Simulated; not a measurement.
# From PBEsol to G0W0: V2O5 (layers cut from the bulk crystal), part 2 of 3

Aim: the quasiparticle gap of V2O5 (layers cut from the bulk crystal), starting from PBEsol.

PBEsol, then G0W0 on it, plane waves, PAW. Known limits of the many-body steps: finite bands, screening cutoff and k mesh; no spin-orbit coupling in G0W0; no spin polarisation; screening cutoff under 40 eV in some runs.

So far. Step 2 (Relaxation): The program's warnings for this run: band table not solved further; xc potential rough in thin density.

### 3. Bands along the symmetry lines

Levels along a band path and on the mesh show where this functional puts the band edges.

This step: DFT, PBEsol, plane waves, PAW; PAW set soft_1.

The cell differs from the one that the last finished run ended in (c 36.400 → 32.300 Å).

File input.yaml:

```yaml
crystal:
  lattice:
    - [6.2321272406, 0.0138519239, 0.0]
    - [1.6050157544, 6.2422893518, 0.0]
    - [0.0, 0.0, 32.3]
  atoms:
    - { symbol: O, position: [0.6548563055, 0.8853358069, 0.4299229422] }
    - { symbol: O, position: [0.9652492083, 0.307019585, 0.4410496874] }
    - { symbol: O, position: [0.0088111111, 0.8787485282, 0.4777852016] }
    - { symbol: V, position: [0.7191148331, 0.8830084327, 0.4767225207] }
    - { symbol: V, position: [0.8686038878, 0.3376915269, 0.486295923] }
    - { symbol: O, position: [0.659620787, 0.1868788248, 0.4930962243] }
    - { symbol: O, position: [0.7583868568, 0.6100831308, 0.4948866658] }
    - { symbol: O, position: [0.3379892575, 0.5249390607, 0.5051133342] }
    - { symbol: O, position: [0.4367553273, 0.9481433666, 0.5069037757] }
    - { symbol: V, position: [0.2277722265, 0.7973306645, 0.513704077] }
    - { symbol: V, position: [0.3772612812, 0.2520137588, 0.5232774793] }
    - { symbol: O, position: [0.0875650032, 0.2562736632, 0.5222147984] }
    - { symbol: O, position: [0.131126906, 0.8280026064, 0.5589503126] }
    - { symbol: O, position: [0.4415198088, 0.2496863845, 0.5700770578] }
  periodic: [true, true, false]
kpoints:
  mp_grid: { grid: [4, 4, 1] }
  band_path:
    path: [[0, 0, 0], [0.5, 0, 0], [0.5, 0.5, 0], [0, 0.5, 0], [0, 0, 0]]
    npoints: 10
hamiltonian:
  xc: pbesol
  pseudopotentials: { kind: paw, paw: { folder: soft_1 }, xc_functional: pbe }
scf:
  occupations: { method: fermi_dirac, width: 0.02 }
  n_extra_bands: 8
output:
  eigenvalues: true
  forces: true
  stress: true
  write_density: true
  write_potential: true
  elf: true
  volumetric_format: npy
```

Command:

```console
$ dft run input.yaml --threads 2 --pin off --max-ram 73728MiB --backend cuda --events-out ev --progress --plain --runs-dir out --devices 1 --max-vram 13GiB
```

Numbers of over 12 decimals in the logs are rounded to 6 here.

What it wrote:

```text
[...]
GPUs: using 1 of 1 available (devices: 1).
[...]
GPU FFT provider: cuFFT
GPU libraries: cuBLAS 13.8.2, cuFFT 12.4.0, cuSOLVER 12.3.4
Crystal: 14 atoms, lattice volume = 1255.840 Å³
Basis set: ecut = 420 eV, 24541 PW (Γ), exchange–correlation on 90×90×432 points (8 copies of the dense FFT grid, shifted against one another)
Bands: 64, of which v1, the nominal top of the filled ones, is band 56 counted from 1 (55 counted from 0)
Symmetry: 2 space group operations
[...]
k-points: 10 of 16
[...]
GPU buffer pool allocated for 437400 grid points (all kernels)
[...]
SCF iter   1: F=—  HF=-17174.217747 eV  |F-HF|=—  |Δ(HF+E_count)|=         —  Δρ=8.64e-2  dr2=9.69e1  ethr=3.10e-3  ⟨swp⟩=10.6  Hψ=3296  notcnv=0
[...]
SCF iter  16: F=-17155.858634 eV  HF=-17155.858634 eV  |F-HF|=6.23e-8  |Δ(HF+E_count)|=   2.83e-7  Δρ=1.53e-6  dr2=3.49e-8  ethr=8.93e-11  ⟨swp⟩=25.6  Hψ=6190  notcnv=0
SCF 1 converged in 16 iterations: F = -17155.858634 eV  dr2 = 3.49e-8
[...]
NSCF: frozen V_eff on 41 k-points
[...]
SCF converged after 16 iterations
Free energy (F): -17155.858634 eV
[...]
Internal energy: -17155.858634 eV  (E = F + TS)
E sigma→0 (E₀):  -17155.858634 eV
Fermi energy:    -7.728039 eV
[...]
--- Forces (eV/Å), atoms counted from 1 ---
  atom   1  O      0.00042337    -0.00053568    -0.01775711
  atom   2  O     -0.00064440     0.00031775    -0.01346999
  atom   3  O     -0.00483723     0.00325583    -0.00551723
  atom   4  V      0.00232943     0.00087768    -0.01202320
  atom   5  V     -0.00479689    -0.00102818    -0.01283716
  atom   6  O     -0.00306324    -0.00134337    -0.00128956
  atom   7  O     -0.00103288     0.00220317    -0.00154656
  atom   8  O      0.00103288    -0.00220317     0.00154656
  atom   9  O      0.00306324     0.00134337     0.00128956
  atom  10  V      0.00479689     0.00102818     0.01283716
  atom  11  V     -0.00232943    -0.00087768     0.01202320
  atom  12  O      0.00483723    -0.00325583     0.00551723
  atom  13  O      0.00064440    -0.00031775     0.01346999
  atom  14  O     -0.00042337     0.00053568     0.01775711
  max |Σ_I F_I| component: 3.47e-18 eV/Å
--- 2D stress c σ (N/m, compression-positive) ---
        0.406051      -0.005667       0.000000
       -0.005667       0.404812       0.000000
        0.000000       0.000000       0.000000
  P = ½ c Tr σ = 0.4054 N/m
--- Band table (eV; the first three rows and the last of 10) ---
  k-point 0: bands = [... 52 lower, -9.3190, -9.1916, -9.0245, -8.9749, -6.1953, -6.1644, -5.1831, -5.1548, ... 4 higher]
  k-point 1: bands = [... 52 lower, -9.3959, -9.1717, -8.9631, -8.9431, -6.2377, -6.2193, -5.3062, -5.1043, ... 4 higher]
  k-point 2: bands = [... 52 lower, -9.4183, -9.1564, -9.0117, -8.9319, -6.2894, -6.2626, -5.2203, -5.0931, ... 4 higher]
  k-point 9: bands = [... 52 lower, -9.3303, -9.1443, -9.0878, -8.8783, -6.5678, -6.5629, -5.4484, -5.2594, ... 4 higher]
```

Wall time 16 s (1 × NVIDIA H100 80GB HBM3 (shared by 6 runs) with 2 threads of AMD EPYC 7R13 (Zen 3), shared host); peak memory 1.5 GiB; 18 s of CPU time.

This step gave:

* filled bands: 56
* gap: 2.293 eV
* valence top at: S
* conduction bottom at: k = (0.500, 0.400, 0.000)
* least direct gap: 2.302 eV
* cell height: 32.3 Å
* thickness between outer atoms: 4.527 Å
* ionisation potential (top face): 8.878 eV
* electron affinity (top face): 6.586 eV

Over mesh and path the gap is 2.293 eV, from k = (0.500, 0.500, 0.000) to k = (0.500, 0.400, 0.000). The least direct gap found is 2.302 eV, at k = (0.500, 0.450, 0.000). On the 4×4×1 mesh alone the same run gives 2.310 eV, so that mesh misses an edge of PBEsol: 2.310 − 2.293 = +0.017 eV. The program's warnings for this run: xc potential rough in thin density.

The electronic bands at the labelled points (eV, zero at the top of the highest nominally filled band):

```tsv
point	band 53	band 54	band 55	band 56	band 57	band 58	band 59	band 60
Γ	-0.44	-0.31	-0.15	-0.10	2.68	2.71	3.70	3.72
X	-0.47	-0.37	-0.09	-0.05	2.39	2.48	3.46	3.53
S	-0.45	-0.27	-0.21	0.00	2.31	2.32	3.43	3.62
Y	-0.54	-0.28	-0.13	-0.05	2.59	2.62	3.66	3.79
Γ	-0.44	-0.31	-0.15	-0.10	2.68	2.71	3.70	3.72
```

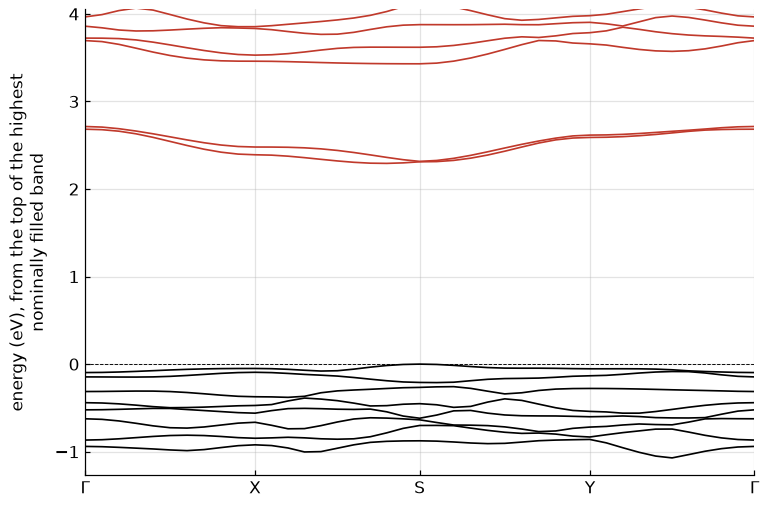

Electronic bands along the path; lines of filled and empty bands in two colours.

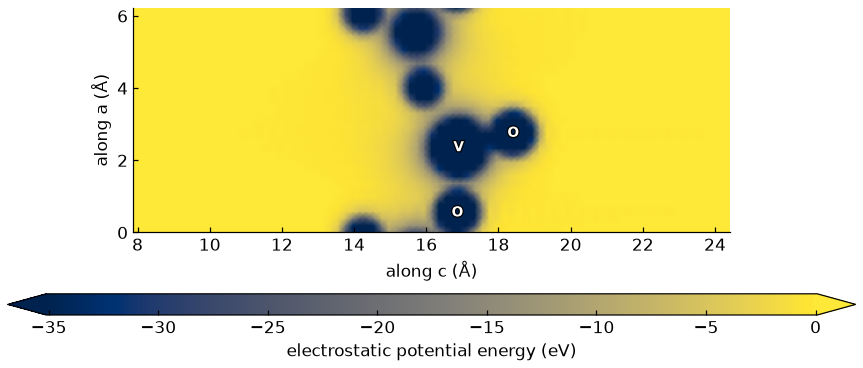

Electrostatic potential energy in the ca plane at fractional y = 0.250, with atoms of V and O within 0.2 Å of it. With pseudopotentials it is smooth inside the atoms' cores, unlike the true potential. The far vacuum is left out of the map.

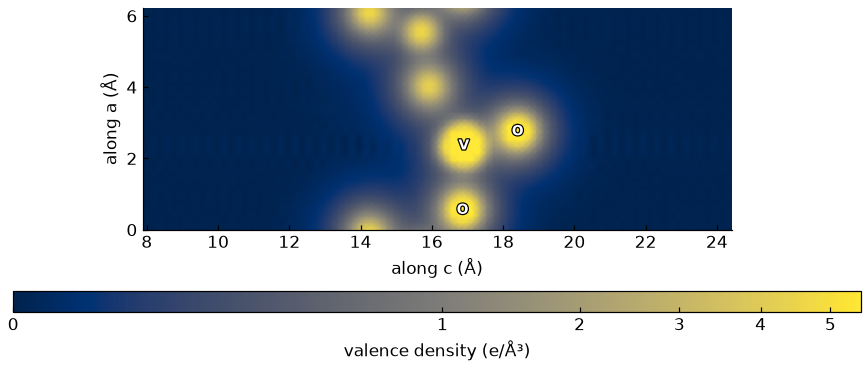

Valence density in the ca plane at fractional y = 0.250, with atoms of V and O within 0.2 Å of it. It is the smooth field of the valence electrons, not physical close to the nuclei. The colour scale is stretched toward low values. The far vacuum is left out of the map.

### 4. One-shot GW

G0W0 replaces the xc potential by a self-energy built once from the orbitals of the start. Levels are corrected in the window of bands that the input names, at points of the mesh.

This step: G0W0 on PBEsol, plane waves, PAW; PAW set soft_1.

input.yaml, as its differences from that of step 3:

```diff
@@ -23,5 +23,2 @@
   mp_grid: { grid: [4, 4, 1] }
-  band_path:
-    path: [[0, 0, 0], [0.5, 0, 0], [0.5, 0.5, 0], [0, 0.5, 0], [0, 0, 0]]
-    npoints: 10
 hamiltonian:
@@ -30,11 +27,9 @@
 scf:
-  occupations: { method: fermi_dirac, width: 0.02 }
-  n_extra_bands: 8
-output:
-  eigenvalues: true
-  forces: true
-  stress: true
-  write_density: true
-  write_potential: true
-  elf: true
-  volumetric_format: npy
+  occupations: { method: fixed }
+  convergence: { dr2_threshold: 1.0e-10 }
+gw:
+  n_empty_bands: 1494
+  ecut_chi: 65.0
+  qp_bands: [v4, c4]
+  qp_kpoints: band_edges
+  screening: { model: contour_deformation }
```

What it wrote:

```text
GPUs: using 1 of 1 available (devices: 1).
[...]
GPU FFT provider: cuFFT
GPU libraries: cuBLAS 13.8.2, cuFFT 12.4.0, cuSOLVER 12.3.4
Crystal: 14 atoms, lattice volume = 1255.840 Å³
Basis set: ecut = 420 eV, 24541 PW (Γ)
Bands: 70, of which v1, the nominal top of the filled ones, is band 56 counted from 1 (55 counted from 0)
Symmetry: 2 space group operations
[...]
k-points: 10 of 16
[...]
GPU buffer pool allocated for 437400 grid points (all kernels)
[...]
SCF iter   1: F=—  HF=-17174.218744 eV  |F-HF|=—  |Δ(HF+E_count)|=         —  Δρ=8.64e-2  dr2=9.69e1  ethr=3.10e-3  ⟨swp⟩=6.8  Hψ=2918  notcnv=0  defer=120
[...]
SCF iter  21: F=-17155.859067 eV  HF=-17155.859067 eV  |F-HF|=1.46e-10  |Δ(HF+E_count)|=  2.18e-11  Δρ=6.20e-8  dr2=5.11e-11  ethr=1.00e-12  ⟨swp⟩=14.0  Hψ=3174  notcnv=0
SCF 1 converged in 21 iterations: F = -17155.859067 eV  dr2 = 5.11e-11
[...]
the band table was solved once the SCF had ended and its energy, with any forces and stress, was formed, with the checks that follow a solve (3395 applications of the Hamiltonian). They found nothing against the state; the energy, forces and stress were not computed again (output.eigenvalues in the input reference)
[...]
G₀W₀ screening: q 1/10
[... further progress lines ...]
[...]
SCF converged after 21 iterations
Free energy (F): -17155.859067 eV
[...]
Internal energy: -17155.859067 eV  (E = F + TS)
E sigma→0 (E₀):  -17155.859067 eV
Fermi energy:    -8.878287 eV
[...]
--- Band table (eV; the first three rows and the last of 10) ---
  k-point 0: bands = [... 52 lower, -9.3190, -9.1916, -9.0246, -8.9749, -6.1953, -6.1645, -5.1832, -5.1549, ... 10 higher]
  k-point 1: bands = [... 52 lower, -9.3959, -9.1717, -8.9631, -8.9432, -6.2378, -6.2193, -5.3062, -5.1043, ... 10 higher]
  k-point 2: bands = [... 52 lower, -9.4183, -9.1565, -9.0117, -8.9319, -6.2895, -6.2627, -5.2204, -5.0931, ... 10 higher]
  k-point 9: bands = [... 52 lower, -9.3303, -9.1443, -9.0878, -8.8783, -6.5679, -6.5629, -5.4484, -5.2595, ... 10 higher]
--- G₀W₀: contour deformation, 6 samples at zero and on the imaginary axis and 2 off it, 16 q-points, 1494 empty bands' worth ---
  eigenvalues of the whole cell's RPA ε∞ on this k-mesh (on a slab, of 1 + 4πα/V) = 1.1136, 1.5838, 1.6238; static W/v taken at q = 0 is 0.754204
  gw.qp_kpoints: band_edges: 10 of 10 stored k-points solved, in 1 pass; an edge of the gap read off the rows below is read off those points alone
  `?` marks the rows in doubt; gw_qp.tsv's column doubts and the gw_qp event give each row's grounds
    ik  band        ε_KS         Σx   Σc(E_QP)       V_xc       Z   E_QP_lin       E_QP  E_QP is
     0    53     -9.3190   -25.4424     4.3478   -20.3948  0.6928   -10.0373   -10.0188  root
     0    54     -9.1916   -25.2932     4.2759   -20.2924  0.6959    -9.9356    -9.9165  root
     0    55     -9.0246   -25.3286     4.2569   -20.4147  0.7016    -9.6955    -9.6815  root
     0    56     -8.9749   -25.4508     4.2680   -20.5006  0.6973    -9.6730    -9.6571  root
     0    57     -6.1953   -16.3080    -6.0926   -24.3558  0.7013    -3.9851    -4.2400  root ?
     0    58     -6.1645   -16.0654    -6.0990   -24.1129  0.7006    -3.9530    -4.2160  root ?
     0    59     -5.1832   -17.0622    -5.4294   -24.5557  0.7002    -2.8919    -3.1192  root ?
     0    60     -5.1549   -16.4906    -5.6410   -24.1732  0.6959    -2.9086    -3.1134  root ?
     1    53     -9.3959   -25.2173     4.2263   -20.2875  0.6908   -10.1182   -10.0993  root
     1    54     -9.1717   -25.3512     4.3268   -20.3157  0.6955    -9.8983    -9.8804  root
     1    55     -8.9631   -25.4462     4.2001   -20.5949  0.7009    -9.6281    -9.6143  root
     1    56     -8.9432   -25.4947     4.2486   -20.5862  0.6997    -9.6174    -9.6031  root
     1    57     -6.2378   -15.9872    -6.0981   -24.0442  0.7034    -4.0265    -4.2788  root ?
     1    58     -6.2193   -16.1706    -6.2140   -24.3324  0.7005    -4.0124    -4.2715  root ?
     1    59     -5.3062   -16.3985    -5.4301   -23.8725  0.7052    -3.0563    -3.2623  root ?
     1    60     -5.1043   -16.8220    -5.6592   -24.5426  0.6963    -2.8066    -3.0429  root ?
     2    53     -9.4183   -25.0189     3.9681   -20.4134  0.6960   -10.0698   -10.0558  root
     2    54     -9.1565   -25.3735     4.3147   -20.3613  0.6953    -9.8713    -9.8540  root
     2    55     -9.0117   -25.3531     4.0834   -20.6332  0.7015    -9.6614    -9.6483  root
     2    56     -8.9319   -25.5483     4.3020   -20.5767  0.6979    -9.6167    -9.6016  root
     2    57     -6.2895   -15.8345    -6.4127   -24.2196  0.7005    -4.0599    -4.3171  root ?
     2    58     -6.2627   -16.1665    -5.9728   -24.0879  0.7054    -4.0757    -4.3141  root ?
     2    59     -5.2204   -16.3115    -5.5053   -23.8599  0.7057    -2.9812    -3.1773  root ?
     2    60     -5.0931   -16.5189    -5.5420   -24.0903  0.6972    -2.8256    -3.0638  root ?
     3    53     -9.3762   -25.2443     4.2657   -20.2913  0.6980   -10.0801   -10.0635  root
     3    54     -9.1919   -25.2927     4.2607   -20.3184  0.6958    -9.9239    -9.9056  root
     3    55     -9.0183   -25.3412     4.2475   -20.4457  0.7018    -9.6799    -9.6663  root
     3    56     -8.9453   -25.5545     4.2978   -20.5904  0.6988    -9.6264    -9.6115  root
     3    57     -6.3347   -15.9549    -6.0941   -24.0174  0.7040    -4.1294    -4.3662  root ?
     3    58     -6.2825   -16.2410    -5.9297   -24.1457  0.7062    -4.0725    -4.3075  root ?
     3    59     -5.3535   -16.7315    -5.5655   -24.3564  0.7067    -3.0789    -3.2940  root ?
     3    60     -5.2323   -16.8537    -5.3983   -24.3045  0.7018    -2.9587    -3.1797  root ?
     4    53     -9.2736   -25.3168     4.3439   -20.2560  0.6941   -10.0095    -9.9906  root
     4    54     -9.2277   -25.3651     4.1971   -20.4938  0.6965    -9.9181    -9.9020  root
     4    55     -9.0230   -25.3981     4.2507   -20.4899  0.6988    -9.6951    -9.6806  root
     4    56     -8.9713   -25.3273     4.0825   -20.6142  0.7029    -9.6145    -9.6020  root
     4    57     -6.4116   -15.9812    -5.9843   -23.9515  0.7082    -4.2035    -4.4256  root ?
     4    58     -6.3021   -16.1065    -6.1206   -24.1977  0.7037    -4.0883    -4.3314  root ?
     4    59     -5.3847   -16.5264    -5.5359   -24.1130  0.7068    -3.1174    -3.3340  root ?
     4    60     -5.1782   -16.5351    -5.4523   -24.0231  0.7015    -2.9239    -3.1424  root ?
     5    53     -9.2753   -25.3461     4.2481   -20.4350  0.6978    -9.9535    -9.9383  root
     5    54     -9.2186   -25.2438     4.0407   -20.5670  0.6959    -9.8688    -9.8547  root
     5    55     -9.0435   -25.3521     4.1695   -20.5151  0.6978    -9.7263    -9.7111  root
     5    56     -8.9240   -25.4294     4.1459   -20.6630  0.7025    -9.5568    -9.5446  root
     5    57     -6.4467   -15.9594    -5.9230   -23.8753  0.7113    -4.2402    -4.4537  root ?
     5    58     -6.4101   -15.7984    -6.3157   -24.1071  0.7046    -4.1826    -4.4171  root ?
     5    59     -5.2839   -16.5745    -5.5526   -24.1699  0.7032    -3.0143    -3.2412  root ?
     5    60     -5.1562   -16.3772    -5.5668   -23.9712  0.6999    -2.9038    -3.1289  root ?
     6    53     -9.2954   -25.3206     3.9516   -20.7971  0.7006    -9.8778    -9.8672  root
     6    54     -9.1846   -25.2730     4.2712   -20.3012  0.6960    -9.9026    -9.8852  root
     6    55     -9.0008   -25.3936     4.2167   -20.5184  0.7004    -9.6735    -9.6592  root
     6    56     -8.9229   -25.5667     4.3103   -20.6029  0.6998    -9.5905    -9.5764  root
     6    57     -6.4150   -15.7749    -6.2254   -23.9963  0.7056    -4.1875    -4.4191  root ?
     6    58     -6.3222   -16.1368    -5.9442   -24.0466  0.7076    -4.1314    -4.3566  root ?
     6    59     -5.3416   -16.4842    -5.4036   -23.9409  0.7064    -3.0774    -3.2886  root ?
     6    60     -5.1257   -16.8540    -5.6530   -24.5504  0.6994    -2.8474    -3.0822  root ?
     7    53     -9.3508   -25.2420     4.3425   -20.1612  0.6924   -10.1096   -10.0891  root
     7    54     -9.2512   -25.2526     4.3257   -20.2027  0.6966    -9.9942    -9.9753  root
     7    55     -8.9718   -25.3626     4.2242   -20.4845  0.7002    -9.6397    -9.6257  root
     7    56     -8.9283   -25.6742     4.3287   -20.7059  0.7014    -9.5813    -9.5679  root
     7    57     -6.4873   -15.7908    -6.1100   -23.8994  0.7081    -4.2708    -4.4887  root ?
     7    58     -6.3989   -16.2091    -5.8295   -24.0326  0.7101    -4.1903    -4.4049  root ?
     7    59     -5.4187   -16.7253    -5.5085   -24.2844  0.7077    -3.1560    -3.3682  root ?
     7    60     -5.3494   -16.9151    -5.3503   -24.3460  0.7057    -3.0487    -3.2688  root ?
     8    53     -9.2960   -25.1944     4.3049   -20.1785  0.6954   -10.0255   -10.0069  root
     8    54     -9.1842   -25.4284     4.2220   -20.5247  0.6976    -9.8821    -9.8658  root
     8    55     -9.0150   -25.3883     4.1798   -20.5513  0.6992    -9.6866    -9.6722  root
     8    56     -8.9542   -25.4089     4.1647   -20.6491  0.7044    -9.5602    -9.5492  root
     8    57     -6.5580   -15.7395    -6.1107   -23.8648  0.7103    -4.3311    -4.5433  root ?
     8    58     -6.4379   -16.0722    -5.9209   -23.9853  0.7101    -4.2324    -4.4457  root ?
     8    59     -5.4388   -16.6797    -5.5147   -24.2549  0.7082    -3.1629    -3.3784  root ?
     8    60     -5.2720   -16.5499    -5.3748   -23.9721  0.7040    -3.0069    -3.2246  root ?
     9    53     -9.3303   -25.5599     4.3094   -20.5613  0.6939   -10.0368   -10.0195  root
     9    54     -9.1443   -25.4863     4.3820   -20.4019  0.6968    -9.8642    -9.8466  root
     9    55     -9.0878   -25.2180     4.1392   -20.4073  0.6967    -9.7750    -9.7593  root
     9    56     -8.8783   -25.3679     3.9170   -20.9099  0.7079    -9.4276    -9.4192  root
     9    57     -6.5679   -15.6406    -6.2219   -23.8783  0.7102    -4.3389    -4.5520  root ?
     9    58     -6.5629   -15.8948    -5.9405   -23.8514  0.7135    -4.3398    -4.5469  root ?
     9    59     -5.4484   -16.6448    -5.5604   -24.2727  0.7080    -3.1619    -3.3810  root ?
     9    60     -5.2595   -16.3698    -5.4601   -23.8541  0.7013    -3.0157    -3.2354  root ?
```

Run time: 2.7 min. Hardware: 1 × NVIDIA H100 80GB HBM3 (shared by 6 runs) with 2 threads; peak memory 12 GiB; 4.3 min of CPU time.

This step gave:

```yaml
bands_summed: 1550
plane_waves_in_the_screening_matrix: 1481
q_points_in_the_mesh: 16
g0w0_gap_over_the_corrected_points: 4.867 eV
k_of_the_valence_top: -0.5, -0.5, 0
k_of_the_conduction_bottom: -0.5, -0.5, 0
starting_gap_on_the_mesh: 2.310 eV
z_at_the_valence_top: 0.7079
z_at_the_conduction_bottom: 0.7102
least_direct_g0w0_gap_over_the_corrected_points: 4.867 eV
```

Over all 10 irreducible mesh points the G0W0 gap is 4.867 eV, direct, at k = (-0.500, -0.500, 0.000). The PBEsol gap of this run on the mesh is 2.310 eV. The two states that bound the G0W0 gap lie that far apart at the start, so the correction of the gap is 4.867 − 2.310 = +2.557 eV. The program's warnings for this run: metallic iterate. The program marks 40 of the 80 corrected levels as in doubt (energies apart), among them the conduction bottom.

Labels follow the order of the start: v1 is the top filled band, c1 the lowest empty one; levels that stay degenerate share a row, the window can cut a multiplet, doubted levels are not marked in this list, bands outside the window were not corrected, and the list may be a part of the corrected levels. Levels before and after the correction, in eV, zero at the valence-band top of each column:

```tsv
	conduction bottom	valence top
Kohn-Sham	2.31	0.00
G0W0	4.87	0.00
```

```tsv
	level	occupation	energy (eV)
Kohn-Sham	(-0.5 -0.5 0) v4	2	-0.452
Kohn-Sham	(-0.5 -0.5 0) v3	2	-0.266
Kohn-Sham	(-0.5 -0.5 0) v2	2	-0.209
Kohn-Sham	(-0.5 -0.5 0) v1	2	0.000
Kohn-Sham	(-0.5 -0.5 0) c1	0	2.310
Kohn-Sham	(-0.5 -0.5 0) c2	0	2.315
Kohn-Sham	(-0.5 -0.5 0) c3	0	3.430
Kohn-Sham	(-0.5 -0.5 0) c4	0	3.619
G0W0	(-0.5 -0.5 0) v4	2	-0.600
G0W0	(-0.5 -0.5 0) v3	2	-0.427
G0W0	(-0.5 -0.5 0) v2	2	-0.340
G0W0	(-0.5 -0.5 0) v1	2	0.000
G0W0	(-0.5 -0.5 0) c1	0	4.867
G0W0	(-0.5 -0.5 0) c2	0	4.872
G0W0	(-0.5 -0.5 0) c3	0	6.038
G0W0	(-0.5 -0.5 0) c4	0	6.184
```

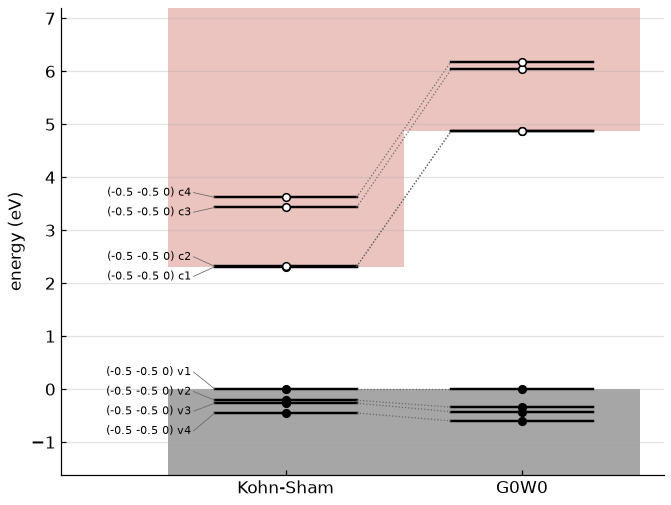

Levels before and after the correction. Shaded: valence and conduction bands. Filled marks are occupied levels, open marks empty ones.

The parts of the quasiparticle energy for the two states that bound the G0W0 gap, in eV on the run's own scale (QP = start + Σx + Σc − Vxc, with Σc at the quasiparticle energy):

```tsv
edge	k	band	start	Σx	Σc	Vxc	Z	QP
valence top	(-0.500, -0.500, 0.000)	56	−8.878	−25.368	3.917	−20.910	0.708	−9.419
conduction bottom	(-0.500, -0.500, 0.000)	57	−6.568	−15.641	−6.222	−23.878	0.710	−4.552
```

(Continued in part 3 of 3.)

[Paths, hosts, dates, memory and timing lines, banners, echoed tables and standing remarks are left out of the program output.]

[Logs are printed without paths, hosts, clocks, repeated set-up lines and the standing remarks that a program may print on its own settings, such as how far it seeks lower states.]

[Runs of the session that timed out or met a known fault of the program may be left out.]

[Cells called generated may have been cut or substituted from an entry of the Crystallography Open Database or the Materials Project.]

[Hosts, paths, dates, database ids (printed as entryN), source tags and the programs' standing remarks are cut or masked in the printed files.]
